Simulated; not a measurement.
**CHGa₂+ (quintet): inputs that go wrong**

2 inputs are run for CHGa₂+ (quintet) as typed; the log has to tell whether the result can be used and what must change.

Computed with an electronic-structure code, Gaussian basis. Level: the settings change from run to run.

33 further runs of the same task are left out: 2 for a known fault of the program, 20 that didn't finish, 11 set aside as unsound or not needed. Runs told in other sessions of the task aren't counted.

## Step 1: The geometry

The geometry is a PBE0/def2-TZVP stationary point (not a proven minimum) of the parent state, kept for this charge and spin. No spin-orbit coupling is included. The filled d shell of Ga may be among the frozen orbitals whatever the setting's name suggests.

4 atoms, charge 1, spin multiplicity 5.

Atoms are counted from 1 here; the program's logs count them from 0.

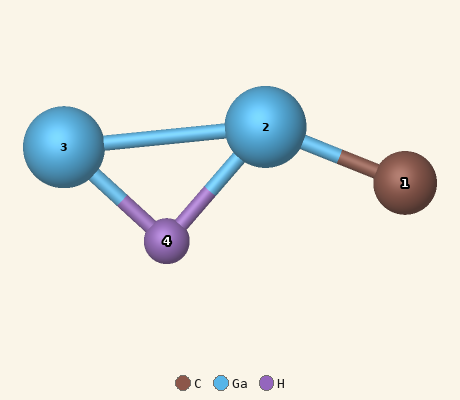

The structure; carbon brown, gallium blue, hydrogen purple; atoms are numbered from 1 in the order of the file.

Geometry (Å):

```xyz
4

C     0.0000    0.5625    2.8989
Ga    0.0000   -0.1841    1.0739
Ga    0.0000    0.0683   -1.5700
H     0.0000    1.3109   -0.2318
```

## Step 2: Try 1

in.yaml reads:

```yaml
crystal:
  periodic: [false, false, false]
  atoms:
    - {symbol: C, position_ang: [0.000000, 0.562501, 2.898860]}
    - {symbol: Ga, position_ang: [0.000000, -0.184109, 1.073946]}
    - {symbol: Ga, position_ang: [0.000000, 0.068259, -1.569961]}
    - {symbol: H, position_ang: [0.000000, 1.310927, -0.231782]}
basis:
  gaussian: {orbitals: STO-3G}
total_charge: 1
magnetization: {spin_polarized: false, initial_magnetization: 4}
correlation: {method: fic_mrcisd_q, electrons: outside_noble_gas, active_space: {window: {electrons: 6, orbitals: 6}, states: [{multiplicity: 5, irrep: 12, weights: [1]}]}}
accuracy: high
scf: {lower_state_search: off}
```

The run is started by

```bash
$ dft run in.yaml --threads 1 --pin off --events-out ev --progress --plain --max-ram 2393MiB
```

Log:

```text
Functional definition: HF
  name "HF"
  cite "Fock, Z. Phys. 61, 126 (1930) doi:10.1007/BF01340294"
  parent pbe
  exchange = exact_x
  correlation = 0
these checks for a lower state are left out or cut short: stability, starts, cluster_reference, orbital_swaps, neighbouring_geometries, increment
the irreps are read with x along [0.000, 1.000, 0.000], y along [0.000, 0.000, 1.000] and z along [1.000, 0.000, 0.000] of the geometry given
588 factors; integrals over basis functions are off by at most 1.3e-8 eV
mean field evaluation 1: about -104460.7994 eV, gradient 4.3e1 eV
mean field evaluation 2: about -104460.8483 eV, gradient 4.3e1 eV
mean field evaluation 4: about -104467.9822 eV, gradient 2.6e1 eV
mean field evaluation 8: about -104474.4715 eV, gradient 1.7e1 eV
mean field evaluation 16: about -104476.9392 eV, gradient 5.8e-1 eV
mean field -104476.96379176 eV, -3839.4576023176 hartree, gradient 1.5e-8 eV, S^2 6.000000; 0 other end points of the search recorded, 0 dependent functions left out
reference -104476.96379176 eV, -3839.4576023176 hartree; 36, 32 occupied and 6, 10 virtual orbitals, 588 factors
Error: the irrep 12 is not accepted for these orbitals, which take A', A'', or 1 to 2
```

Run time: 0.72 s. Hardware: 1 thread of Arm Neoverse V1, shared host.

**Diagnosis.** The run stopped with an error. The symmetry label isn't among those of the (sub)group in which the program labels its orbitals. Cure: name an irrep that the log lists.

## Step 3: Try 2

in.yaml reads:

```yaml
crystal:
  periodic: [false, false, false]
  atoms:
    - {symbol: C, position_ang: [0.000000, 0.562501, 2.898860]}
    - {symbol: Ga, position_ang: [0.000000, -0.184109, 1.073946]}
    - {symbol: Ga, position_ang: [0.000000, 0.068259, -1.569961]}
    - {symbol: H, position_ang: [0.000000, 1.310927, -0.231782]}
basis:
  gaussian: {orbitals: STO-3G}
total_charge: 1
magnetization: {spin_polarized: false, initial_magnetization: 4}
correlation: {active_space: {window: {electrons: 6, orbitals: 6}, states: [{multiplicity: 5, irrep: Sigma, weights: [1]}]}}
accuracy: high
```

The command is unchanged.

Log:

```text
Functional definition: HF
  name "HF"
  cite "Fock, Z. Phys. 61, 126 (1930) doi:10.1007/BF01340294"
  parent pbe
  exchange = exact_x
  correlation = 0
the irreps are read with x along [0.000, 1.000, 0.000], y along [0.000, 0.000, 1.000] and z along [1.000, 0.000, 0.000] of the geometry given
588 factors; integrals over basis functions are off by at most 1.3e-8 eV
mean field evaluation 1: about -104460.7994 eV, gradient 4.3e1 eV
mean field evaluation 2: about -104460.8483 eV, gradient 4.3e1 eV
mean field evaluation 4: about -104467.9822 eV, gradient 2.6e1 eV
mean field evaluation 8: about -104474.4715 eV, gradient 1.7e1 eV
mean field evaluation 16: about -104476.9392 eV, gradient 5.8e-1 eV
mean field evaluation 32: about -104477.6291 eV, gradient 1.1e0 eV
mean field evaluation 64: about -104470.5522 eV, gradient 3.7e1 eV
mean field evaluation 96: about -104478.6617 eV, gradient 2.5e-5 eV
mean field evaluation 128: about -104478.6617 eV, gradient 1.8e-8 eV
mean field evaluation 160: about -104478.6443 eV, gradient 4.7e-2 eV
mean field evaluation 192: about -104478.6518 eV, gradient 3.0e-1 eV
mean field evaluation 224: about -104478.6425 eV, gradient 1.4e-2 eV
mean field evaluation 256: about -104478.4041 eV, gradient 9.7e-5 eV
mean field evaluation 288: about -104469.1559 eV, gradient 1.1e1 eV
mean field evaluation 320: about -104477.7421 eV, gradient 5.9e-1 eV
mean field -104478.66172143 eV, -3839.5200000820 hartree, gradient 5.6e-8 eV, S^2 6.000000; 19 other end points of the search recorded, 0 dependent functions left out
reference -104478.66172143 eV, -3839.5200000820 hartree; 36, 32 occupied and 6, 10 virtual orbitals, 588 factors
Error: the irrep Sigma is not accepted for these orbitals, which take A', A'', or 1 to 2
```

It took 21 s on 1 thread of Arm Neoverse V1, shared host.

Diagnosis: The run stopped with an error. The symmetry label isn't among those of the (sub)group in which the program labels its orbitals. To mend it, name an irrep that the log lists.

## Step 4: Summary

```
try                 level                ended                                                                                            cause    time
  1  MRCISD+Q(6,6)/STO-3G  stopped by an error  the symmetry label isn't among those of the (sub)group in which the program labels its orbitals  0.72 s
  2    CASSCF(6,6)/STO-3G  stopped by an error  the symmetry label isn't among those of the (sub)group in which the program labels its orbitals    21 s
```

2 stopped by an error.
